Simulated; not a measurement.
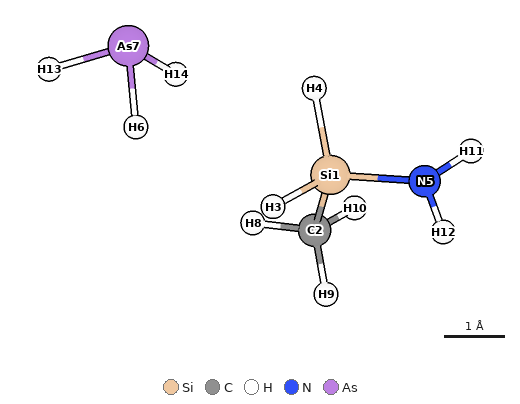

Figure 1. The structure as given in the input (ball-and-stick view, seen at a tilt; atoms are numbered from 1 in the order of the input). Bond lengths as drawn: As–H 1.52 Å, C–H 1.09 Å, C–Si 1.87 Å, H–N 1.01 Å, H–Si 1.49 Å and N–Si 1.72 Å.

# Single-point calculation, with input and output: CH10AsNSi

- system: CH10AsNSi
- method: RKS PBE0-D4/def2-TZVPP

The geometry is the reactant side of a reaction. The reaction was set up to form Si1–As7 and C2–H6 and to break Si1–C2 and H6–As7 (atoms counted from 1 in the order of the input); sticks are drawn by distance alone. The geometry comes from this level: PBE0-D4/def2-TZVP.

## Output
```
Functional definition: PBE0
  name "PBE0"
  cite "Adamo & Barone, J. Chem. Phys. 110, 6158 (1999) doi:10.1063/1.478522"
  cite "Perdew, Burke & Ernzerhof, Phys. Rev. Lett. 77, 3865 (1996) doi:10.1103/PhysRevLett.77.3865"
  parent pbe
  parameter a = 0.25
  parameter kappa = 0.804
  parameter beta = 0.06672455060314922
  exchange = (1 - a)*pbe_x(kappa = kappa, mu = beta*pi^2/3) + a*exact_x
  correlation = pbe_c(beta = beta)
1639 factors; their error is unknown
mean field evaluation 1: about -71386.5362 eV, gradient 7.2e1 eV
mean field evaluation 2: about -71379.4935 eV, gradient 8.7e1 eV
mean field evaluation 4: about -71396.6899 eV, gradient 4.8e0 eV
mean field evaluation 8: about -71396.7416 eV, gradient 3.4e-2 eV
mean field evaluation 16: about -71397.0066 eV, gradient 4.2e-5 eV
mean field -71397.00657077 eV, -2623.7915968465 hartree, gradient 4.2e-5 eV, S^2 0.000000; 0 other end points of the search recorded, 0 dependent functions left out
reference -71397.00660881 eV, -2623.7915982446 hartree; 35, 35 occupied and 257, 257 virtual orbitals, 1639 factors
Total energy: -71397.22580270 eV, -2623.7996534713 hartree
```

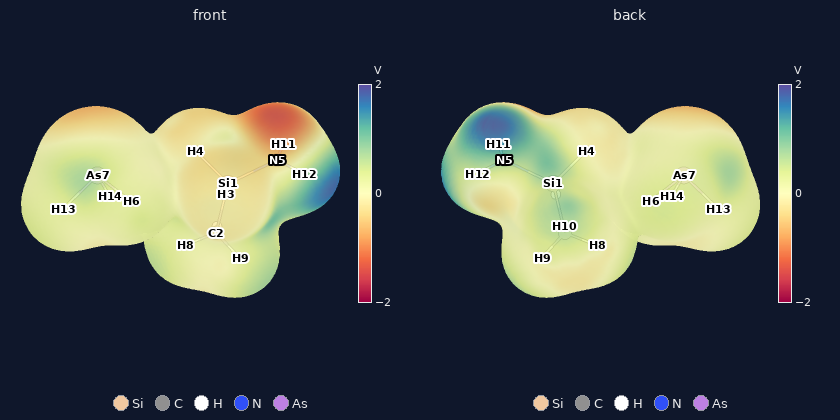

Figure 2. The molecular electrostatic potential painted on the density surface at 0.002 e/bohr³, seen at a tilt and from behind; the colour scale runs from red (negative) to blue (positive).

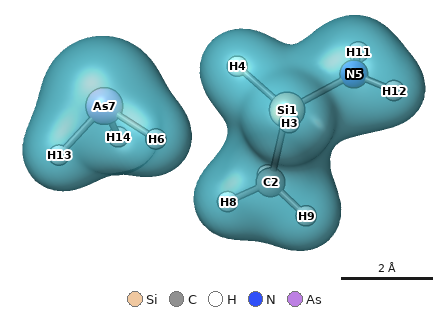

Figure 3. Isosurface of the electron density at 0.1 e/Å³ (cyan), seen at a tilt. At this value the surface falls into two separate pieces. It is pinched off along the Si···H (3.36 Å) contacts. On the grid the lowest density along these lines, outside the cores, is 0.02 e/Å³ (Si···H, 3.36 Å), 0.94 e/Å³ (Si–N, 1.72 Å), 0.84 e/Å³ (C–Si, 1.87 Å) and 2.3 e/Å³ (N–H, 1.01 Å).

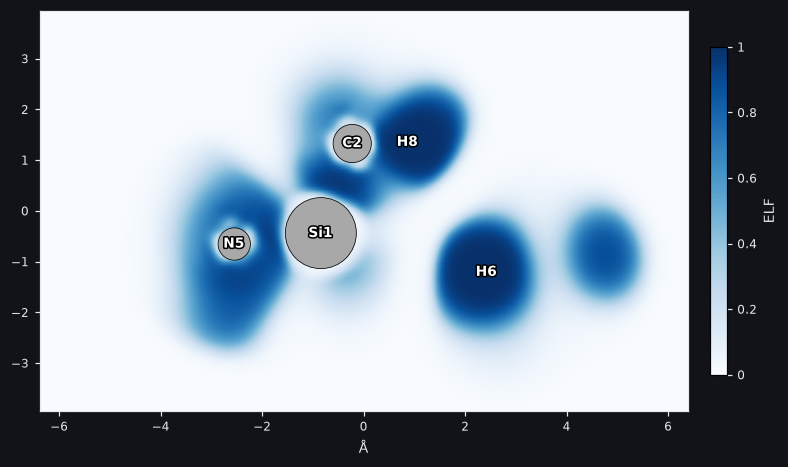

Figure 4. ELF on the plane of atoms Si1, C2 and H8. Grey discs, where drawn, cover atomic cores. The section cuts through Si, C, N and H sites. Si–N (1.72 Å): the ELF peaks at about 0.95 between the atoms (a polar covalent bond). C–Si (1.87 Å): the ELF peaks at about 0.95 between the atoms (localised, shared-pair bonding).

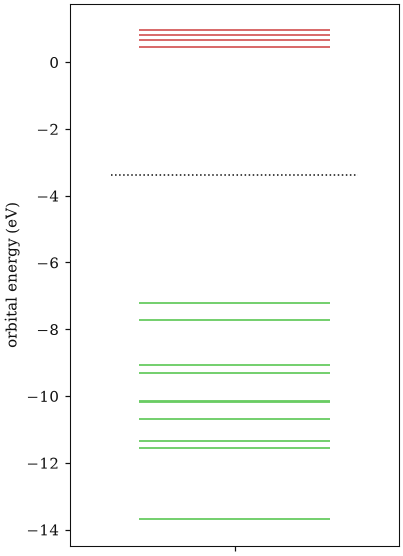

Figure 5. Orbital energies near the frontier; the dotted line parts filled from empty levels, and levels within 0.02 eV of each other stand side by side. Highest filled −7.22 eV, lowest empty 0.45 eV, 7.67 eV apart.

This output came from the following input.

## The input
```yaml
crystal:
  periodic: [false, false, false]
  atoms:
    - {symbol: Si, position_ang: [0.075515, -0.008521, -1.038865]}
    - {symbol: C, position_ang: [-0.009348, -1.500004, 0.087174]}
    - {symbol: H, position_ang: [1.466190, 0.522835, -1.012221]}
    - {symbol: H, position_ang: [-0.864980, 1.025451, -0.523034]}
    - {symbol: N, position_ang: [-0.331180, -0.270234, -2.689399]}
    - {symbol: H, position_ang: [1.101802, 1.584508, 1.733814]}
    - {symbol: As, position_ang: [-0.087377, 2.243995, 2.416235]}
    - {symbol: H, position_ang: [0.279137, -1.228456, 1.106800]}
    - {symbol: H, position_ang: [0.665199, -2.289132, -0.255113]}
    - {symbol: H, position_ang: [-1.021514, -1.911496, 0.121099]}
    - {symbol: H, position_ang: [-1.288283, -0.409127, -2.968214]}
    - {symbol: H, position_ang: [0.300666, -0.754977, -3.304931]}
    - {symbol: H, position_ang: [0.540976, 2.075787, 3.793549]}
    - {symbol: H, position_ang: [-0.826804, 0.919571, 2.533106]}
basis:
  gaussian: {orbitals: def2-TZVPP}
hamiltonian: {xc: pbe0, dispersion: d4}
output: {orbitals: {seedname: orbitals}}
```

Launch command:
```bash
dft run in.yaml --threads 8 --pin off --events-out ev --progress --plain --max-ram 19148MiB
```

## Results in brief

| quantity | value |
| --- | --- |
| outcome | converged |
| total energy | −71397.2258 eV |
| mean-field energy | −71397.0066 eV |
| dispersion energy | −0.2192 eV |
| SCF solution under orbital rotations | stable |
| HOMO | −7.22 eV |
| LUMO | 0.45 eV |
| hardware | 8 threads of Arm Neoverse V1, 23 GiB of memory available, shared host |
| wall time | 2.7 s (CPU time 19 s) |
| peak memory | 0.91 GiB |
